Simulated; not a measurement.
**Ac2O3: doping and the phonons**

Wanted: phonon shifts of Ac2O3 against carrier density.

Method: DFT PBEsol, scalar-relativistic, plane waves, PAW.

The database entry behind the starting cell is an old determination (1949), so it need not match the best structure at ambient conditions.

### Step 1. Set-up

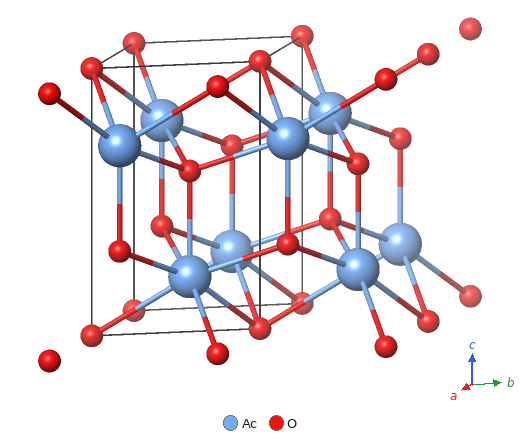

The cell as given, slightly off an axis (actinium blue, oxygen red). 2×2×1 cells are drawn. Bonds to atoms that aren't drawn are left out. Some periodic images of atoms are drawn too.

### Step 2. The cell as tabulated

The cell keeps its given size, so that the results do not carry the functional's error in volume. The ions relax in it.

File input.yaml:

```yaml
crystal:
  lattice:
    - [4.08, 0.0, 0.0]
    - [-2.04, 3.533384, 0.0]
    - [0.0, 0.0, 6.3]
  atoms:
    - { symbol: Ac, position: [0.333333, 0.666667, 0.235] }
    - { symbol: Ac, position: [0.666667, 0.333333, 0.765] }
    - { symbol: O, position: [0.0, 0.0, 0.0] }
    - { symbol: O, position: [0.333333, 0.666667, 0.63] }
    - { symbol: O, position: [0.666667, 0.333333, 0.37] }
kpoints:
  mp_grid: { grid: [6, 6, 4] }
hamiltonian:
  xc: pbesol
scf:
  occupations: { method: gaussian, width: 0.02 }
output:
  forces: true
  stress: true
  eigenvalues: true
  populations: true
relax:
  adjacent_minimum: "off"
  f_tol: 0.001
  max_steps: 60
```

The run is started by

```bash
> dft run input.yaml --threads 4 --pin off --max-ram 9216MiB --backend cpu --events-out ev --progress --plain --runs-dir out
```

Numbers of over 12 decimals in the logs are rounded to 6 here.

Output:

```text
Warning: the atoms were moved onto the symmetric positions of the space group found under crystal.symmetry.tolerance 1.0e-5 (fractional; no operation is sought that the atoms, as they stand in a round, miss by more than twice it, and no atom is moved by as much as it), and the run uses the moved positions. Before a round's move an operation carried an atom to 4.08e-6 Å from where it should land, the largest such dist [...]
Warning: output.stress: scf.convergence.dr2_threshold = 1e-9 eV (the default of a walk held to its f_tol) is looser than the 5e-10 eV advised for a printed stress (1e-10 eV for each atom of the cell: 5). What an SCF threshold leaves in a stress goes as its square root, and in the free energy as the threshold itself, and one threshold admits the most on a small cell: [figures from the program's tests cut] Every solve  [...]
Ac: projections on atomic orbitals take those of the free atom [Xe 4f14] 5d10 5f0 6s2 6p6 6d1 7s2, of charge +0.00 (hamiltonian.pseudopotentials.projection_atoms); the dataset's partial waves leave at most 8.6e-6 of an orbital's norm unspanned inside its sphere
Engine: dft, aarch64-unknown-linux-gnu
Pseudopotentials: kind: paw
Pseudopotential: Ac, paw, valence charge 21, recommended cutoff 590 eV (normal), Ac.paw
Pseudopotential: O, paw, valence charge 6, recommended cutoff 420 eV (normal), O.paw
Functional definition: PBEsol
  exchange = pbesol_x
  correlation = pbesol_c
Crystal: 5 atoms, lattice volume = 90.822 Å³
Basis set: ecut = 590 eV, 2917 PW (Γ), exchange–correlation on 80×80×120 points (8 copies of the dense FFT grid, shifted against one another)
Bands: 36, of which v1, the nominal top of the filled ones, is band 30 counted from 1 (29 counted from 0)
Symmetry: 12 space group operations
Space group: P-3m1 (ITA 164), of the structure as read, at distance tolerance 4.5e-5 Å
k-points: 24 of 144
Non-local potential: Ac, projectors of the file, l = 0: 3, l = 1: 3, l = 2: 3, l = 3: 3
Non-local potential: O, projectors of the file, l = 0: 2, l = 1: 2, l = 2: 1
PAW form: soft (Blöchl's): semilocal exchange-correlation on the pseudo side does not see the compensation charge
PAW frozen core: Ac, regenerated for the run's functional, and the local potential with it (the file was generated under x = pbe(κ = 0.804, μ = 0.219515), c = pbe(β = 0.066725))
PAW frozen core: O, regenerated for the run's functional, and the local potential with it (the file was generated under x = pbe(κ = 0.804, μ = 0.219515), c = pbe(β = 0.066725))
PAW one-centre angular grid: Ac, 590 points (default); XC on 64 Gauss nodes
PAW one-centre angular grid: O, 110 points (default); XC on 64 Gauss nodes
Initial density: superposition of atomic densities (chi_scale 0.1, normalization cell, long waves kept (reshape's long-wave potential 0.07 eV rms))
Initial wavefunctions: pseudopotential atomic-orbital guess
Functional: x = pbesol(κ = 0.804, μ = 0.123457), c = pbesol(β = 0.046)
SCF iter   1: F=—  HF=-33410.505655 eV  |F-HF|=—  |Δ(HF+E_count)|=         —  Δρ=1.01e-1  dr2=9.33e0  ethr=3.10e-3  ⟨swp⟩=15.8  Hψ=5469  notcnv=0
preconditioner: auto → Resta (q_TF=auto, 2.546 Å⁻¹)  ε∞=4.6  [insulator: Δε(μ)=2.071 eV  Ē_g=12.335 eV  σ=0.020 eV  W_gap=1.00  n_scr=22 (ndim 8)  ℏωp=23.4 eV  f_vac=0.000  D(μ)=0.00/eV (n_scr^D=0)  ε∞_Penn≈4.6]
SCF iter   2: F=—  HF=-33408.713686 eV  |F-HF|=—  |Δ(HF+E_count)|=    1.79e0  Δρ=4.08e-2  dr2=1.82e0  ethr=3.10e-3  ⟨swp⟩=4.7  Hψ=2016  notcnv=0  defer=39
SCF iter   3: F=—  HF=-33408.380922 eV  |F-HF|=—  |Δ(HF+E_count)|=   3.33e-1  Δρ=1.84e-2  dr2=4.88e-1  ethr=3.03e-3  ⟨swp⟩=2.2  Hψ=1215  notcnv=0  defer=39
SCF iter   4: F=—  HF=-33408.260113 eV  |F-HF|=—  |Δ(HF+E_count)|=   1.21e-1  Δρ=5.92e-3  dr2=4.73e-2  ethr=8.13e-4  ⟨swp⟩=4.0  Hψ=1463  notcnv=0  defer=39
SCF iter   5: F=—  HF=-33408.259627 eV  |F-HF|=—  |Δ(HF+E_count)|=   4.86e-4  Δρ=4.65e-3  dr2=1.93e-2  ethr=7.88e-5  ⟨swp⟩=3.5  Hψ=1505  notcnv=0  defer=38
SCF iter   6: F=—  HF=-33408.258141 eV  |F-HF|=—  |Δ(HF+E_count)|=   1.49e-3  Δρ=1.13e-3  dr2=1.09e-3  ethr=3.22e-5  ⟨swp⟩=2.7  Hψ=1484  notcnv=0  defer=38
SCF iter   7: F=—  HF=-33408.259048 eV  |F-HF|=—  |Δ(HF+E_count)|=   9.07e-4  Δρ=2.32e-4  dr2=6.29e-5  ethr=1.81e-6  ⟨swp⟩=2.0  Hψ=1186  notcnv=0  defer=38
SCF iter   8: F=—  HF=-33408.259117 eV  |F-HF|=—  |Δ(HF+E_count)|=   6.94e-5  Δρ=7.11e-5  dr2=4.64e-6  ethr=1.05e-7  ⟨swp⟩=2.0  Hψ=1271  notcnv=0  defer=38
SCF iter   9: F=—  HF=-33408.259122 eV  |F-HF|=—  |Δ(HF+E_count)|=   4.99e-6  Δρ=1.65e-5  dr2=2.31e-7  ethr=7.74e-9  ⟨swp⟩=2.3  Hψ=1384  notcnv=0  defer=38
SCF iter  10: F=-33408.259122 eV  HF=-33408.259122 eV  |F-HF|=5.60e-10  |Δ(HF+E_count)|=   7.13e-8  Δρ=3.05e-6  dr2=6.08e-9  ethr=1.67e-10  ⟨swp⟩=17.0  Hψ=5575  notcnv=0
SCF 1 converged in 10 iterations: F = -33408.259122 eV  dr2 = 6.08e-9
  greatest PAW one-centre occupation: 0.994 electrons in one spin orbital (limit 2), on the Ac atom at site 1 (counted from 0), in its partial waves of l = 2
relax step   1: F+E_penalty+E_count = -33408.25912213 eV  Δ(F+E_penalty+E_count) = +0.000e0 eV  max|allowed force component| = 1.742e0 eV/Å  Δτ_max = 0.0000 Å  (10 SCF iters, dr2 threshold 1.00e-7 eV, accepted)
Initial density: handed on by an earlier stage of this run
Initial wavefunctions: those handed on with the density
iter 1 solved again at ethr=2.46e-3 eV; its pass at ethr=3.10e-3 eV (dr2=1.48e0 eV) is discarded
SCF iter   1: F=—  HF=-33408.466988 eV  |F-HF|=—  |Δ(HF+E_count)|=         —  Δρ=3.09e-2  dr2=1.53e0  ethr=2.46e-3  ⟨swp⟩=1.0  Hψ=5119  notcnv=0
preconditioner: auto → Resta (q_TF=auto, 2.546 Å⁻¹)  ε∞=4.1  [insulator: Δε(μ)=2.004 eV  Ē_g=13.280 eV  σ=0.020 eV  W_gap=1.00  n_scr=22 (ndim 8)  ℏωp=23.4 eV  f_vac=0.028  D(μ)=0.00/eV (n_scr^D=0)  ε∞_Penn≈4.1]
SCF iter   2: F=—  HF=-33408.141214 eV  |F-HF|=—  |Δ(HF+E_count)|=   3.26e-1  Δρ=1.55e-2  dr2=2.18e-1  ethr=2.46e-3  ⟨swp⟩=3.4  Hψ=1424  notcnv=0  defer=4
SCF iter   3: F=—  HF=-33408.093355 eV  |F-HF|=—  |Δ(HF+E_count)|=   4.79e-2  Δρ=8.77e-3  dr2=7.29e-2  ethr=3.64e-4  ⟨swp⟩=3.1  Hψ=1628  notcnv=0  defer=38
SCF iter   4: F=—  HF=-33408.080260 eV  |F-HF|=—  |Δ(HF+E_count)|=   1.31e-2  Δρ=2.14e-3  dr2=2.72e-3  ethr=1.21e-4  ⟨swp⟩=3.4  Hψ=1383  notcnv=0  defer=38
SCF iter   5: F=—  HF=-33408.080297 eV  |F-HF|=—  |Δ(HF+E_count)|=   3.66e-5  Δρ=8.80e-4  dr2=5.87e-4  ethr=4.53e-6  ⟨swp⟩=3.5  Hψ=1892  notcnv=0  defer=35
SCF iter   6: F=—  HF=-33408.080352 eV  |F-HF|=—  |Δ(HF+E_count)|=   5.55e-5  Δρ=3.00e-4  dr2=1.00e-4  ethr=1.67e-7  ⟨swp⟩=13.8  Hψ=5374  notcnv=0
SCF iter   7: F=-33408.080410 eV  HF=-33408.080405 eV  |F-HF|=5.15e-6  |Δ(HF+E_count)|=   5.26e-5  Δρ=6.84e-5  dr2=5.76e-6  ethr=1.67e-7  ⟨swp⟩=6.2  Hψ=3883  notcnv=0
SCF 2 converged in 7 iterations: F = -33408.080410 eV  dr2 = 5.76e-6
relax step   2: F+E_penalty+E_count = -33408.08041011 eV  Δ(F+E_penalty+E_count) = +1.787e-1 eV  max|allowed force component| = 2.890e0 eV/Å  Δτ_max = 0.1950 Å  (7 SCF iters, dr2 threshold 1.00e-4 eV, rejected (line search))
iter 1 solved again at ethr=9.90e-4 eV; its pass at ethr=3.10e-3 eV (dr2=5.94e-1 eV) is discarded
SCF iter   1: F=—  HF=-33408.592114 eV  |F-HF|=—  |Δ(HF+E_count)|=         —  Δρ=1.98e-2  dr2=5.97e-1  ethr=9.90e-4  ⟨swp⟩=1.0  Hψ=4681  notcnv=0  defer=14
preconditioner: auto → Resta (q_TF=auto, 2.546 Å⁻¹)  ε∞=4.2  [insulator: Δε(μ)=3.307 eV  Ē_g=13.014 eV  σ=0.020 eV  W_gap=1.00  n_scr=22 (ndim 8)  ℏωp=23.4 eV  f_vac=0.048  D(μ)=0.00/eV (n_scr^D=0)  ε∞_Penn≈4.2]
SCF iter   2: F=—  HF=-33408.471872 eV  |F-HF|=—  |Δ(HF+E_count)|=   1.20e-1  Δρ=9.40e-3  dr2=7.05e-2  ethr=9.90e-4  ⟨swp⟩=3.0  Hψ=1322  notcnv=0  defer=14
SCF iter   3: F=—  HF=-33408.456039 eV  |F-HF|=—  |Δ(HF+E_count)|=   1.58e-2  Δρ=4.46e-3  dr2=1.92e-2  ethr=1.17e-4  ⟨swp⟩=3.1  Hψ=1572  notcnv=0  defer=35
SCF iter   4: F=—  HF=-33408.452712 eV  |F-HF|=—  |Δ(HF+E_count)|=   3.33e-3  Δρ=1.14e-3  dr2=5.90e-4  ethr=3.20e-5  ⟨swp⟩=3.1  Hψ=1361  notcnv=0  defer=35
SCF iter   5: F=—  HF=-33408.452832 eV  |F-HF|=—  |Δ(HF+E_count)|=   1.20e-4  Δρ=4.70e-4  dr2=1.54e-4  ethr=9.84e-7  ⟨swp⟩=2.7  Hψ=1445  notcnv=0  defer=35
SCF iter   6: F=—  HF=-33408.452893 eV  |F-HF|=—  |Δ(HF+E_count)|=   6.13e-5  Δρ=1.48e-4  dr2=2.33e-5  ethr=2.57e-7  ⟨swp⟩=2.0  Hψ=1163  notcnv=0  defer=35
SCF iter   7: F=—  HF=-33408.452931 eV  |F-HF|=—  |Δ(HF+E_count)|=   3.72e-5  Δρ=3.27e-5  dr2=1.48e-6  ethr=3.88e-8  ⟨swp⟩=2.0  Hψ=1236  notcnv=0  defer=35
SCF iter   8: F=-33408.452932 eV  HF=-33408.452932 eV  |F-HF|=4.07e-8  |Δ(HF+E_count)|=   1.57e-6  Δρ=7.64e-6  dr2=7.99e-8  ethr=1.67e-10  ⟨swp⟩=13.2  Hψ=4973  notcnv=0
SCF 3 converged in 8 iterations: F = -33408.452932 eV  dr2 = 7.99e-8
relax step   3: F+E_penalty+E_count = -33408.45293219 eV  Δ(F+E_penalty+E_count) = -1.938e-1 eV  max|allowed force component| = 1.648e-1 eV/Å  Δτ_max = 0.0805 Å  (8 SCF iters, dr2 threshold 1.00e-7 eV, accepted)
[...]
relax step   4: F+E_penalty+E_count = -33408.45530701 eV  Δ(F+E_penalty+E_count) = -2.375e-3 eV  max|allowed force component| = 1.338e-1 eV/Å  Δτ_max = 0.0052 Å  (4 SCF iters, dr2 threshold 1.70e-6 eV, accepted)
[...]
relax step   5: F+E_penalty+E_count = -33408.45880978 eV  Δ(F+E_penalty+E_count) = -3.503e-3 eV  max|allowed force component| = 7.984e-3 eV/Å  Δτ_max = 0.0197 Å  (6 SCF iters, dr2 threshold 1.12e-6 eV, accepted)
[...]
relax step   6: F+E_penalty+E_count = -33408.45881902 eV  Δ(F+E_penalty+E_count) = -9.240e-6 eV  max|allowed force component| = 5.027e-4 eV/Å  Δτ_max = 0.0012 Å  (5 SCF iters, dr2 threshold 3.98e-9 eV, accepted)
iter 1 solved again at ethr=3.16e-12 eV; its pass at ethr=3.10e-3 eV (dr2=1.90e-9 eV) is discarded
SCF iter   1: F=—  HF=-33408.458815 eV  |F-HF|=—  |Δ(HF+E_count)|=         —  Δρ=1.45e-6  dr2=1.90e-9  ethr=3.16e-12  ⟨swp⟩=2.1  Hψ=2584  notcnv=0
SCF iter   2: F=-33408.458819 eV  HF=-33408.458819 eV  |F-HF|=6.77e-10  |Δ(HF+E_count)|=   4.08e-6  Δρ=8.45e-7  dr2=9.41e-10  ethr=1.67e-12  ⟨swp⟩=3.0  Hψ=3387  notcnv=0
SCF 7 converged in 2 iterations: F = -33408.458819 eV  dr2 = 9.41e-10
relax step   7: F+E_penalty+E_count = -33408.45881903 eV  Δ(F+E_penalty+E_count) = -2.256e-10 eV  max|allowed force component| = 5.133e-4 eV/Å  Δτ_max = 0.0000 Å  (2 SCF iters, accepted)
SCF converged after 2 iterations
Free energy (F): -33408.458819 eV
Harris-Foulkes:  -33408.458819 eV  (|F-HF|=6.77e-10)
Internal energy: -33408.458819 eV  (E = F + TS)
E sigma→0 (E₀):  -33408.458819 eV
Fermi energy:    13.533876 eV
--- Per-component energies (eV) ---
  E_band       = -1094.887498
  E_kinetic    = 1323.393000
  E_local      = -7016.407364  (includes V_loc(G=0)·N_el)
  E_nonlocal   = 1414.504342
  E_hartree    = 2449.104284
  E_xc         = -1450.423567
  E_vxc        = -733.727186  (∫ρ·V_xc dr)
  E_paw        = -23414.367600  (= ΣΔE_a)
  E_vpaw       = -980.861698  (= ΣTr[D̂ρ^β])
  E_aug_tail   = 0.002121  (compensation charges beyond the density's cutoff)
  E_ewald      = -6714.845517
  E_core_change = 0.581482  (= ΣΔE_core)
  E_smearing   = -0.000000  (= −TS)
  E_closure    = -0.000000  (closes the sum)
  Σ components = -33408.458819   (vs F -33408.458819, Δ=0.00e0)
--- Forces (eV/Å), atoms counted from 1 ---
  atom   1  Ac    -0.00000000     0.00000000     0.00051330
  atom   2  Ac     0.00000000    -0.00000000    -0.00051330
  atom   3  O      0.00000000    -0.00000000     0.00000000
  atom   4  O      0.00000000     0.00000000    -0.00001657
  atom   5  O      0.00000000    -0.00000000     0.00001657
  max |Σ_I F_I| component: 2.78e-17 eV/Å
--- Stress (GPa, compression-positive) ---
       -2.008768      -0.000000      -0.000000
       -0.000000      -2.008768      -0.000000
       -0.000000      -0.000000      -1.919884
  P = ⅓ Tr σ = -1.9791 GPa (-19.791 kbar)
--- Band table (eV; the first three rows and the last of 24) ---
  k-point 0: bands = [... 26 lower, 9.9313, 11.3255, 11.3255, 11.5506, 15.2585, 16.8404, 16.8404, 17.1398, ... 2 higher]
  k-point 1: bands = [... 26 lower, 10.3347, 11.1699, 11.3904, 11.3904, 15.8587, 17.0055, 17.0055, 17.3248, ... 2 higher]
  k-point 2: bands = [... 26 lower, 10.4784, 10.7959, 11.4612, 11.4612, 16.7087, 17.2030, 17.2030, 17.3645, ... 2 higher]
  k-point 23: bands = [... 26 lower, 11.4628, 11.5577, 11.5577, 11.6004, 16.1548, 17.1997, 17.6903, 17.6903, ... 2 higher]
--- Relaxed structure (7 steps of the walk, 6 accepted, 0 SCFs on fresh bases) ---
  F+E_penalty+E_count = -33408.45881903 eV   max|allowed force component| = 5.133e-4 eV/Å
  atoms:
    - { symbol: Ac, position: [0.333333, 0.666667, 0.245956] }
    - { symbol: Ac, position: [0.666667, 0.333333, 0.754044] }
    - { symbol: O, position: [0, 0, 0] }
    - { symbol: O, position: [0.333333, 0.666667, 0.643632] }
    - { symbol: O, position: [0.666667, 0.333333, 0.356368] }
--- Löwdin populations: 5 sites ---
  site symbol       q [e]
     0     Ac     20.3205
     1     Ac     20.3205
     2      O      6.5194
     3      O      6.3826
     4      O      6.3826
  spilling = 0.001243 (of n_electrons = 60.000000)
```

Elapsed: 20 s, on 4 threads of Arm Neoverse V1, shared host; peak memory 0.66 GiB.

The steps of the relaxation:

| step | energy less that of the first step (eV) | largest force component (eV/Å) |
| --- | --- | --- |
| 1 | 0.0000 | 1.7420 |
| 2 | 0.1787 | 2.8903 |
| 3 | -0.1938 | 0.1648 |
| 4 | -0.1962 | 0.1338 |
| 5 | -0.1997 | 0.0080 |
| 6 | -0.1997 | 0.0005 |
| 7 | -0.1997 | 0.0005 |

Relaxation step 2 was tried and not accepted.

The run keeps the 12 symmetry operations that it works with, so distortions that break them were not tested.

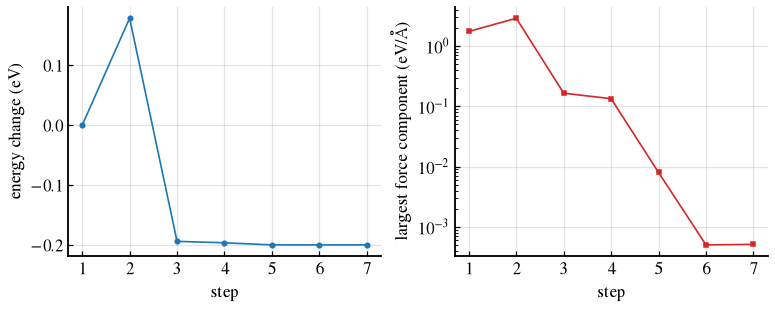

Energy and largest force along the relaxation.

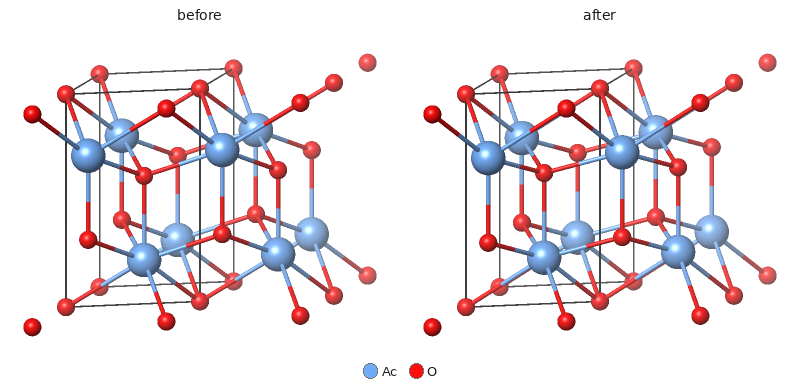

Before and after, at one scale. Bonds to atoms that aren't drawn are left out.

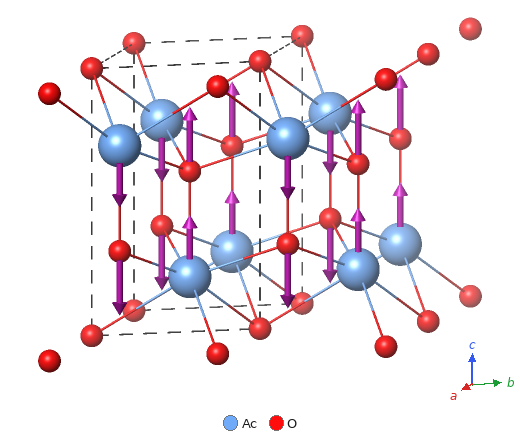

Displacements in the relaxation, exaggerated; the longest in the cell stands for 0.09 Å. Bonds to atoms that aren't drawn are left out. 2×2×1 cells are drawn. Some periodic images of atoms are drawn too.

The atoms that moved most (Å):

| atom | dx | dy | dz | length |
| --- | --- | --- | --- | --- |
| O4 | 0.000 | 0.000 | 0.086 | 0.086 |
| O5 | 0.000 | 0.000 | -0.086 | 0.086 |
| Ac1 | 0.000 | 0.000 | 0.069 | 0.069 |
| Ac2 | 0.000 | 0.000 | -0.069 | 0.069 |

Final coordinates:

```cif
data_structure
_symmetry_space_group_name_H-M 'P 1'
_symmetry_Int_Tables_number 1
_cell_length_a 4.0800
_cell_length_b 4.0800
_cell_length_c 6.3000
_cell_angle_alpha 90.000
_cell_angle_beta 90.000
_cell_angle_gamma 120.000
_cell_volume 90.82
loop_
_atom_site_label
_atom_site_type_symbol
_atom_site_fract_x
_atom_site_fract_y
_atom_site_fract_z
_atom_site_occupancy
Ac1 Ac 0.33333 0.66667 0.24596 1
Ac2 Ac 0.66667 0.33333 0.75404 1
O3 O 0.00000 0.00000 0.00000 1
O4 O 0.33333 0.66667 0.64363 1
O5 O 0.66667 0.33333 0.35637 1
```

Numbers from this step:

```yaml
free_energy: -33408.4588 eV
pressure: -1.979 GPa
energy_per_atom: -6681.6918 eV
volume_per_atom: 18.16 Å³/atom
vbm_k: 0, -0.5, -0.5
cbm_k: 0, 0, 0
gap_on_the_ground_state_mesh: 3.449 eV
direct_gap_on_the_ground_state_mesh: 3.708 eV
```

The relaxation ends 40 meV an atom lower, with a largest force component of 5.1e-4 eV/Å.

(Continued in part 2 of 3.)

[Launcher and loader lines and one remark on files are left out of these logs.]

[Logs are printed without paths, hosts, clocks, repeated set-up lines and the standing remarks that a program may print on its own settings, such as how far it seeks lower states.]

[Hosts, paths, dates, database ids (printed as entryN), source tags and the programs' standing remarks are cut or masked in the printed files.]
